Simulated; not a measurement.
# The crystal structure of MnAl₂O₄

MnAl₂O₄, cubic, space group Fd3̄m (No. 227), with a = 8.203 Å. Cell and atoms were relaxed with PBE with D3(BJ) dispersion.

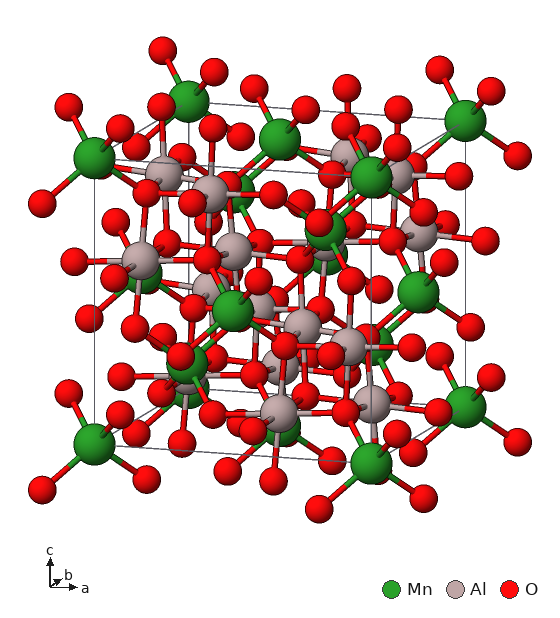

Thin lines mark the conventional cell. Atoms beyond the cell are drawn where they complete the neighbours of those inside.

## Read from the plot

1. How many O atoms surround each Mn, and how are they arranged?
2. How many O atoms surround each Al, and how are they arranged?
3. And seen from O: to which atoms is it bound?

## Answers

1. Four O, at the corners of a regular tetrahedron, 2.00 Å away.
2. Six O, at the corners of a distorted octahedron, 1.93 Å away.
3. To three Al and one Mn.

The run (cell relaxation, PBE+D3(BJ), spin-polarised, MnAl2O4, 14 atoms, k-mesh 4×4×4, cutoff 420 eV) took 31 s on 4 threads of Arm Neoverse V1, shared host.
